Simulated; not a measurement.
# GeH₄O (singlet): PBE0, B3LYP over a scan of the distance Ge1–O2, cc-pVDZ, part 2 of 3

Gaussian basis; cc-pVDZ, all electrons in the functionals. Earlier steps stand in the parts before.

## 8. PBE0, 2.823 Å

The input, in.yaml:

```yaml
crystal:
  periodic: [false, false, false]
  atoms:
    - {symbol: Ge, position_ang: [0.000000, -0.024199, 0.506061]}
    - {symbol: O, position_ang: [0.000000, 0.161039, -2.310855]}
    - {symbol: H, position_ang: [1.259685, -0.772666, 0.983484]}
    - {symbol: H, position_ang: [0.000000, 1.431160, 0.980935]}
    - {symbol: H, position_ang: [-1.259685, -0.772666, 0.983484]}
    - {symbol: H, position_ang: [0.000000, -0.698076, -2.737562]}
basis:
  gaussian: {orbitals: cc-pVDZ}
magnetization: {spin_polarized: true, initial_magnetization: 0}
hamiltonian: {xc: {name: PBE0}}
output: {forces: true, orbitals: {seedname: orbitals}}
```

On the command line:

```sh
$ dft run in.yaml --threads 1 --pin off --events-out ev --progress --plain --max-ram 2393MiB
```

The program printed:

```text
Functional definition: PBE0
  name "PBE0"
  cite "Adamo & Barone, J. Chem. Phys. 110, 6158 (1999) doi:10.1063/1.478522"
  cite "Perdew, Burke & Ernzerhof, Phys. Rev. Lett. 77, 3865 (1996) doi:10.1103/PhysRevLett.77.3865"
  parent pbe
  parameter a = 0.25
  parameter kappa = 0.804
  parameter beta = 0.06672455060314922
  exchange = (1 - a)*pbe_x(kappa = kappa, mu = beta*pi^2/3) + a*exact_x
  correlation = pbe_c(beta = beta)
628 factors; integrals over basis functions are off by at most 1.2e-3 eV
mean field evaluation 1: about -58608.7291 eV, gradient 4.2e1 eV
mean field evaluation 2: about -58462.3312 eV, gradient 1.2e2 eV
mean field evaluation 4: about -58614.3655 eV, gradient 2.0e1 eV
mean field evaluation 8: about -58616.7830 eV, gradient 4.1e-1 eV
mean field evaluation 16: about -58616.8459 eV, gradient 1.5e-4 eV
mean field evaluation 32: about -58614.8877 eV, gradient 6.7e0 eV
mean field -58616.96785450 eV, -2154.1338366452 hartree, gradient 2.5e-5 eV, S^2 0.408730; 3 other end points of the search recorded, 0 dependent functions left out
the calculation of the forces begins
reference -58616.96787850 eV, -2154.1338375270 hartree; 22, 22 occupied and 39, 39 virtual orbitals, 628 factors
Total energy: -58616.96787850 eV, -2154.1338375270 hartree
Atom 0 at     0.000000    -0.024199     0.506061 Å, force    -0.000000    -0.256987    -1.470706 eV/Å
Atom 1 at     0.000000     0.161039    -2.310855 Å, force     0.000000     0.992745     1.998945 eV/Å
Atom 2 at     1.259685    -0.772666     0.983484 Å, force     0.051463     0.022114    -0.195640 eV/Å
Atom 3 at     0.000000     1.431160     0.980935 Å, force    -0.000000     0.145806    -0.215401 eV/Å
Atom 4 at    -1.259685    -0.772666     0.983484 Å, force    -0.051463     0.022114    -0.195640 eV/Å
Atom 5 at     0.000000    -0.698076    -2.737562 Å, force    -0.000000    -0.925791     0.078442 eV/Å
Dipole moment:     0.000000    -0.276922     0.429804 e Å
```

Wall time 8 s (1 thread of Arm Neoverse V1, shared host).

From the report: ⟨S²⟩ of the determinant 0.409 (pure singlet: 0.00).

From 1.783 Å: +3.318 eV.

## 9. PBE0, 3.232 Å

The input, in.yaml:

```yaml
crystal:
  periodic: [false, false, false]
  atoms:
    - {symbol: Ge, position_ang: [0.000000, -0.029124, 0.580961]}
    - {symbol: O, position_ang: [0.000000, 0.182951, -2.644074]}
    - {symbol: H, position_ang: [1.259685, -0.777591, 1.058383]}
    - {symbol: H, position_ang: [0.000000, 1.426235, 1.055835]}
    - {symbol: H, position_ang: [-1.259685, -0.777592, 1.058383]}
    - {symbol: H, position_ang: [0.000000, -0.676164, -3.070781]}
basis:
  gaussian: {orbitals: cc-pVDZ}
magnetization: {spin_polarized: true, initial_magnetization: 0}
hamiltonian: {xc: {name: PBE0}}
output: {orbitals: {seedname: orbitals}}
```

The command is unchanged.

The program printed, cut to the lines that bear on the results:

```text
Functional definition: PBE0
  name "PBE0"
  cite "Adamo & Barone, J. Chem. Phys. 110, 6158 (1999) doi:10.1063/1.478522"
  cite "Perdew, Burke & Ernzerhof, Phys. Rev. Lett. 77, 3865 (1996) doi:10.1103/PhysRevLett.77.3865"
  parent pbe
[...]
631 factors; integrals over basis functions are off by at most 9.9e-4 eV
[...]
mean field -58616.41501997 eV, -2154.1135203507 hartree, gradient 1.4e-5 eV, S^2 0.762981; 5 other end points of the search recorded, 0 dependent functions left out
reference -58616.41504542 eV, -2154.1135212861 hartree; 22, 22 occupied and 39, 39 virtual orbitals, 631 factors
Total energy: -58616.41504542 eV, -2154.1135212861 hartree
```

Wall time 9 s (1 thread of Arm Neoverse V1, shared host).

From the report: ⟨S²⟩ of the determinant 0.763 (pure singlet: 0.00). The determinant is far from a pure spin state, so its energy mixes those of several spin states (harmless only where they are near-degenerate, as at dissociation).

From 1.783 Å: +3.871 eV.

## 10. PBE0, 3.939 Å

The input, in.yaml:

```yaml
crystal:
  periodic: [false, false, false]
  atoms:
    - {symbol: Ge, position_ang: [0.000000, -0.037638, 0.710432]}
    - {symbol: O, position_ang: [0.000000, 0.220829, -3.220079]}
    - {symbol: H, position_ang: [1.259685, -0.786105, 1.187855]}
    - {symbol: H, position_ang: [0.000000, 1.417721, 1.185306]}
    - {symbol: H, position_ang: [-1.259685, -0.786106, 1.187855]}
    - {symbol: H, position_ang: [0.000000, -0.638286, -3.646786]}
basis:
  gaussian: {orbitals: cc-pVDZ}
magnetization: {spin_polarized: true, initial_magnetization: 0}
hamiltonian: {xc: {name: PBE0}}
output: {orbitals: {seedname: orbitals}}
```

Same command.

The program printed, cut to the lines that bear on the results:

```text
Functional definition: PBE0
  name "PBE0"
  cite "Adamo & Barone, J. Chem. Phys. 110, 6158 (1999) doi:10.1063/1.478522"
  cite "Perdew, Burke & Ernzerhof, Phys. Rev. Lett. 77, 3865 (1996) doi:10.1103/PhysRevLett.77.3865"
  parent pbe
[...]
632 factors; integrals over basis functions are off by at most 1.0e-3 eV
[...]
mean field -58616.11069655 eV, -2154.1023366715 hartree, gradient 2.1e-6 eV, S^2 0.958885; 5 other end points of the search recorded, 0 dependent functions left out
reference -58616.11072334 eV, -2154.1023376558 hartree; 22, 22 occupied and 39, 39 virtual orbitals, 632 factors
Total energy: -58616.11072334 eV, -2154.1023376558 hartree
```

It took 12 s on 1 thread of Arm Neoverse V1, shared host.

From the report: ⟨S²⟩ of the determinant 0.959 (pure singlet: 0.00). The determinant is far from a pure spin state, so its energy mixes those of several spin states (harmless only where they are near-degenerate, as at dissociation).

From 1.783 Å: +4.175 eV.

The fields below are evaluated on a grid from the run's orbitals.

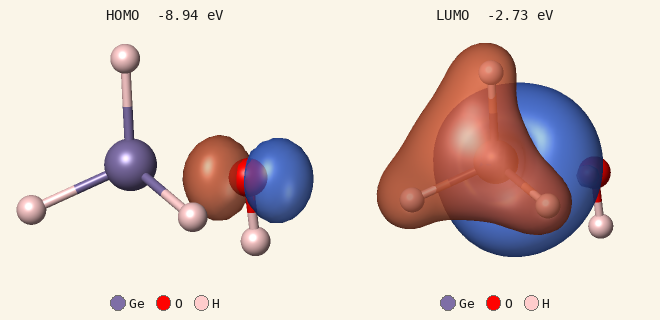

Frontier orbitals at PBE0/cc-pVDZ (alpha spin); each surface holds 70 % of the orbital's density, blue and red mark the sign.

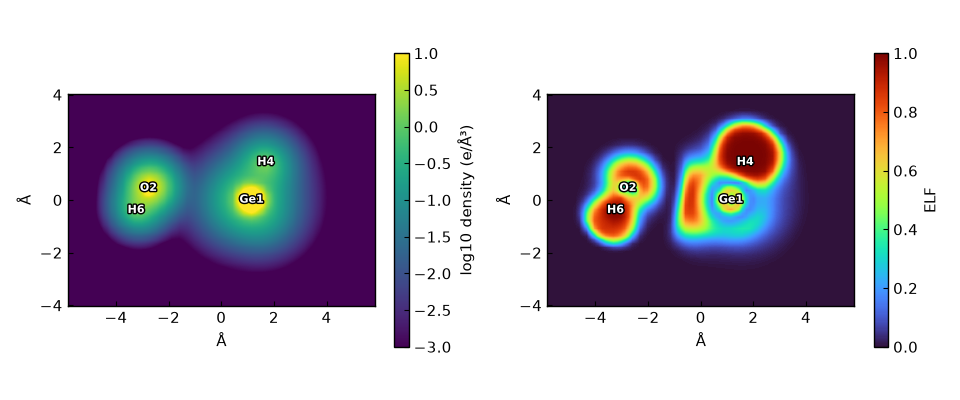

Density (left) and ELF (right) in a plane through or near 4 of the atoms.

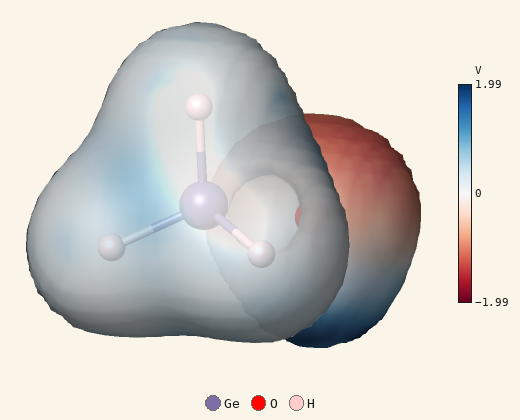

The potential that a unit positive charge feels on the 0.002 e/bohr³ surface, from -1.35 V near O2 to 1.99 V near H6.

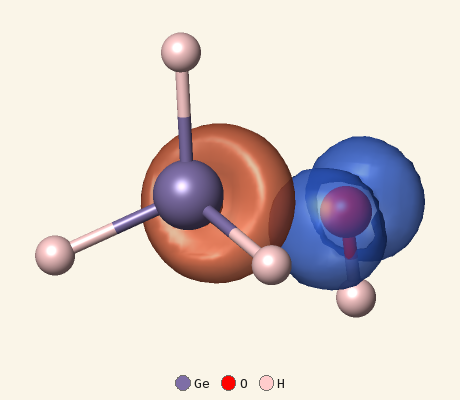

Spin density at ±0.1 e/Å³ (alpha excess blue, beta excess red).

## 11. PBE0, 4.897 Å

The input, in.yaml:

```yaml
crystal:
  periodic: [false, false, false]
  atoms:
    - {symbol: Ge, position_ang: [0.000000, -0.049175, 0.885869]}
    - {symbol: O, position_ang: [0.000000, 0.272154, -4.000578]}
    - {symbol: H, position_ang: [1.259685, -0.797642, 1.363291]}
    - {symbol: H, position_ang: [0.000000, 1.406184, 1.360743]}
    - {symbol: H, position_ang: [-1.259685, -0.797642, 1.363291]}
    - {symbol: H, position_ang: [0.000000, -0.586961, -4.427285]}
basis:
  gaussian: {orbitals: cc-pVDZ}
magnetization: {spin_polarized: true, initial_magnetization: 0}
hamiltonian: {xc: {name: PBE0}}
output: {orbitals: {seedname: orbitals}}
```

Launched as before.

The program printed, cut to the lines that bear on the results:

```text
Functional definition: PBE0
  name "PBE0"
  cite "Adamo & Barone, J. Chem. Phys. 110, 6158 (1999) doi:10.1063/1.478522"
  cite "Perdew, Burke & Ernzerhof, Phys. Rev. Lett. 77, 3865 (1996) doi:10.1103/PhysRevLett.77.3865"
  parent pbe
[...]
630 factors; integrals over basis functions are off by at most 1.0e-3 eV
[...]
mean field -58616.04156318 eV, -2154.0997960670 hartree, gradient 2.7e-6 eV, S^2 1.000791; 6 other end points of the search recorded, 0 dependent functions left out
reference -58616.04159145 eV, -2154.0997971059 hartree; 22, 22 occupied and 39, 39 virtual orbitals, 630 factors
Total energy: -58616.04159145 eV, -2154.0997971059 hartree
```

Wall time 14 s (1 thread of Arm Neoverse V1, shared host).

From the report: ⟨S²⟩ of the determinant 1.001 (pure singlet: 0.00). The determinant is far from a pure spin state, so its energy mixes those of several spin states (harmless only where they are near-degenerate, as at dissociation).

From 1.783 Å: +4.244 eV.

## 12. PBE0, 6.100 Å

The input, in.yaml:

```yaml
crystal:
  periodic: [false, false, false]
  atoms:
    - {symbol: Ge, position_ang: [0.000000, -0.063662, 1.106172]}
    - {symbol: O, position_ang: [0.000000, 0.336604, -4.980682]}
    - {symbol: H, position_ang: [1.259685, -0.812129, 1.583594]}
    - {symbol: H, position_ang: [0.000000, 1.391697, 1.581046]}
    - {symbol: H, position_ang: [-1.259685, -0.812129, 1.583594]}
    - {symbol: H, position_ang: [0.000000, -0.522511, -5.407389]}
basis:
  gaussian: {orbitals: cc-pVDZ}
magnetization: {spin_polarized: true, initial_magnetization: 0}
hamiltonian: {xc: {name: PBE0}}
output: {orbitals: {seedname: orbitals}}
```

Launched as before.

The program printed, cut to the lines that bear on the results:

```text
Functional definition: PBE0
  name "PBE0"
  cite "Adamo & Barone, J. Chem. Phys. 110, 6158 (1999) doi:10.1063/1.478522"
  cite "Perdew, Burke & Ernzerhof, Phys. Rev. Lett. 77, 3865 (1996) doi:10.1103/PhysRevLett.77.3865"
  parent pbe
[...]
630 factors; integrals over basis functions are off by at most 1.0e-3 eV
[...]
mean field -58616.03492385 eV, -2154.0995520761 hartree, gradient 6.2e-6 eV, S^2 1.003617; 6 other end points of the search recorded, 0 dependent functions left out
reference -58616.03495489 eV, -2154.0995532169 hartree; 22, 22 occupied and 39, 39 virtual orbitals, 630 factors
Total energy: -58616.03495489 eV, -2154.0995532169 hartree
```

Wall time 13 s (1 thread of Arm Neoverse V1, shared host).

From the report: ⟨S²⟩ of the determinant 1.004 (pure singlet: 0.00). The determinant is far from a pure spin state, so its energy mixes those of several spin states (harmless only where they are near-degenerate, as at dissociation).

From 1.783 Å: +4.251 eV.

## 13. B3LYP, 1.402 Å

The input, in.yaml:

```yaml
crystal:
  periodic: [false, false, false]
  atoms:
    - {symbol: Ge, position_ang: [0.000000, -0.007087, 0.245836]}
    - {symbol: O, position_ang: [0.000000, 0.084909, -1.153142]}
    - {symbol: H, position_ang: [1.259685, -0.755554, 0.723259]}
    - {symbol: H, position_ang: [0.000000, 1.448272, 0.720710]}
    - {symbol: H, position_ang: [-1.259685, -0.755554, 0.723259]}
    - {symbol: H, position_ang: [0.000000, -0.774206, -1.579849]}
basis:
  gaussian: {orbitals: cc-pVDZ}
hamiltonian: {xc: {name: B3LYP}}
```

Launched as before.

The program printed, cut to the lines that bear on the results:

```text
Functional definition: B3LYP
  name "B3LYP"
  cite "Stephens, Devlin, Chabalowski & Frisch, J. Phys. Chem. 98, 11623 (1994) doi:10.1021/j100096a001"
  cite "Becke, Phys. Rev. A 38, 3098 (1988) doi:10.1103/PhysRevA.38.3098"
  cite "Lee, Yang & Parr, Phys. Rev. B 37, 785 (1988) doi:10.1103/PhysRevB.37.785"
  cite "Vosko, Wilk & Nusair, Can. J. Phys. 58, 1200 (1980) doi:10.1139/p80-159"
[...]
631 factors; integrals over basis functions are off by at most 1.3e-3 eV
[...]
mean field -58626.70971214 eV, -2154.4918433100 hartree, gradient 2.8e-5 eV, S^2 0.000000; 0 other end points of the search recorded, 0 dependent functions left out
reference -58626.70992379 eV, -2154.4918510880 hartree; 22, 22 occupied and 39, 39 virtual orbitals, 631 factors
Total energy: -58626.70992379 eV, -2154.4918510880 hartree
```

Run time: 1.9 s. Hardware: 1 thread of Arm Neoverse V1, shared host.

## 14. B3LYP, 1.601 Å

The input, in.yaml:

```yaml
crystal:
  periodic: [false, false, false]
  atoms:
    - {symbol: Ge, position_ang: [0.000000, -0.009483, 0.282279]}
    - {symbol: O, position_ang: [0.000000, 0.095570, -1.315271]}
    - {symbol: H, position_ang: [1.259685, -0.757950, 0.759701]}
    - {symbol: H, position_ang: [0.000000, 1.445876, 0.757153]}
    - {symbol: H, position_ang: [-1.259685, -0.757950, 0.759701]}
    - {symbol: H, position_ang: [0.000000, -0.763545, -1.741978]}
basis:
  gaussian: {orbitals: cc-pVDZ}
hamiltonian: {xc: {name: B3LYP}}
```

Same command.

The program printed, cut to the lines that bear on the results:

```text
Functional definition: B3LYP
  name "B3LYP"
  cite "Stephens, Devlin, Chabalowski & Frisch, J. Phys. Chem. 98, 11623 (1994) doi:10.1021/j100096a001"
  cite "Becke, Phys. Rev. A 38, 3098 (1988) doi:10.1103/PhysRevA.38.3098"
  cite "Lee, Yang & Parr, Phys. Rev. B 37, 785 (1988) doi:10.1103/PhysRevB.37.785"
  cite "Vosko, Wilk & Nusair, Can. J. Phys. 58, 1200 (1980) doi:10.1139/p80-159"
[...]
629 factors; integrals over basis functions are off by at most 1.4e-3 eV
[...]
mean field -58630.27749034 eV, -2154.6229567407 hartree, gradient 3.0e-5 eV, S^2 0.000000; 0 other end points of the search recorded, 0 dependent functions left out
reference -58630.27770165 eV, -2154.6229645062 hartree; 22, 22 occupied and 39, 39 virtual orbitals, 629 factors
Total energy: -58630.27770165 eV, -2154.6229645062 hartree
```

It took 1.6 s on 1 thread of Arm Neoverse V1, shared host.

## 15. B3LYP, 1.783 Å

The input, in.yaml:

```yaml
crystal:
  periodic: [false, false, false]
  atoms:
    - {symbol: Ge, position_ang: [0.000000, -0.011677, 0.315636]}
    - {symbol: O, position_ang: [0.000000, 0.105329, -1.463675]}
    - {symbol: H, position_ang: [1.259685, -0.760144, 0.793059]}
    - {symbol: H, position_ang: [0.000000, 1.443682, 0.790510]}
    - {symbol: H, position_ang: [-1.259685, -0.760144, 0.793059]}
    - {symbol: H, position_ang: [0.000000, -0.753786, -1.890382]}
basis:
  gaussian: {orbitals: cc-pVDZ}
hamiltonian: {xc: {name: B3LYP}}
```

Same command.

The program printed, cut to the lines that bear on the results:

```text
Functional definition: B3LYP
  name "B3LYP"
  cite "Stephens, Devlin, Chabalowski & Frisch, J. Phys. Chem. 98, 11623 (1994) doi:10.1021/j100096a001"
  cite "Becke, Phys. Rev. A 38, 3098 (1988) doi:10.1103/PhysRevA.38.3098"
  cite "Lee, Yang & Parr, Phys. Rev. B 37, 785 (1988) doi:10.1103/PhysRevB.37.785"
  cite "Vosko, Wilk & Nusair, Can. J. Phys. 58, 1200 (1980) doi:10.1139/p80-159"
[...]
626 factors; integrals over basis functions are off by at most 1.4e-3 eV
[...]
mean field -58631.02628248 eV, -2154.6504743443 hartree, gradient 4.4e-5 eV, S^2 0.000000; 0 other end points of the search recorded, 0 dependent functions left out
reference -58631.02649511 eV, -2154.6504821583 hartree; 22, 22 occupied and 39, 39 virtual orbitals, 626 factors
Total energy: -58631.02649511 eV, -2154.6504821583 hartree
```

Run time: 1.6 s. Hardware: 1 thread of Arm Neoverse V1, shared host.

(Part 2 of 3 ends here.)
